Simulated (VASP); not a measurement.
## AlN: kohn-Sham gap at PBE against ratio of the in-plane lattice constants, fitted and tested on a withheld row

The database entry behind the starting cell differs from later determinations by our own check (inner coordinate u about 0.002 short), so it need not match the best structure at ambient conditions.

System: AlN, 2 Al and 2 N in the cell, space group P6_3mc. From the study “AlN: quasiparticle gap under strain”.

Method: GW series: G0W0 on PBE; plane waves and PAW (VASP 6.6.1). A straight line through gap against the logarithm of the in-plane lattice constant has a slope of -21.91 eV for G0W0 and -19.84 eV for PBE, which is 9 % shallower; it misses the G0W0 points by up to 11 meV. A parabola through the other points puts the gap at ratio 1.01 at 5.562 eV, against 5.563 eV computed; left out in turn, the inner points are missed by up to 19 meV.

The table, with one value held back:

```csv
ratio of the in-plane lattice constants,Kohn-Sham gap at PBE (eV)
0.98,4.5916
0.99,4.3860
1,?
1.01,3.9903
1.02,3.7976
```

Fit the rows given and predict the kohn-Sham gap at PBE at ratio of the in-plane lattice constants = 1.

**Law.** While the same band edges bound the gap, it moves smoothly with strain; a parabola in u = ln(a/a0) holds the slope and its change. The axis out of the plane and the fractional positions are held. In symbols, E_g = c0 + c1 u + c2 u², with kohn-Sham gap at PBE in eV.

**Fit.** Least squares on 4 rows gives c0 = 4.18599, c1 = -19.8308 and c2 = 11.6085.

```csv
ratio of the in-plane lattice constants,u,computed,fit,computed − fit
0.98,-0.020203,4.5916,4.59136,0.00024
0.99,-0.01005,4.3860,4.38647,-0.00047
1.01,0.0099503,3.9903,3.98982,0.00048
1.02,0.019803,3.7976,3.79784,-0.00024
```

The slope at u = 0 is -0.198 eV for each per cent of in-plane strain.

**Prediction.** At ratio of the in-plane lattice constants = 1, u = 0, so the law predicts 4.18599 eV. The computed value is 4.1847 eV, 0.00129 below the prediction (under 0.1 % of it). The row lies between fitted rows, so this is an interpolation.

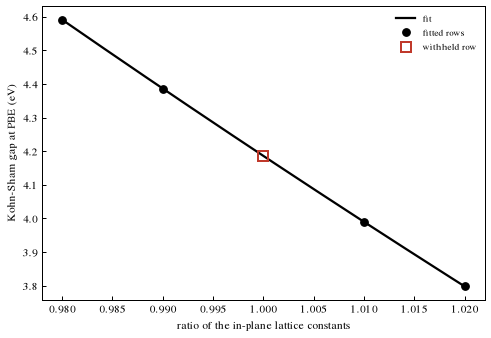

The rows, the fitted law and the withheld row.

Measured cost of this study's runs, whether or not they are used above (VASP, PBE, AlN, 4 atoms), all on 8 MPI ranks of Intel Xeon 6975P-C (Granite Rapids), shared host:

| run | k-mesh | cutoff | bands | screening cutoff | runs | wall time |
| --- | --- | --- | --- | --- | --- | --- |
| relaxation of atoms | 8×8×4 | 520 eV | – | – | 1 | 4.2 s |
| SCF and bands | 6×6×4 | 450 eV | – | – | 1 | 5.4 s |
| empty bands | 6×6×4 | 450 eV | – | – | 5 | 6.6 to 8.2 s each |
| G0W0 | 6×6×4 | 450 eV | 176 | 150 eV | 5 | 86 s to 2.4 min each |
| SCF | 6×6×4 | 450 eV | – | – | 4 | 2.6 to 3.2 s each |

Each time is that of one step. Some steps read the files of earlier runs, which need not all be listed here.

[Lines on the potential files, build, host, timing and source positions are cut from VASP's logs without a mark.]

[Logs are printed without paths, hosts, clocks, repeated set-up lines and the standing remarks that a program may print on its own settings, such as how far it seeks lower states.]

[Hosts, paths, dates, database ids (printed as entryN), source tags and the programs' standing remarks are cut or masked in the printed files.]

[Pressures printed for these runs are not shown converged in the cutoff: they can be off by several GPa and have the wrong sign.]

[In band tables of VASP the shares of atoms and orbitals are scaled to a sum of 1 inside the atoms' spheres.]
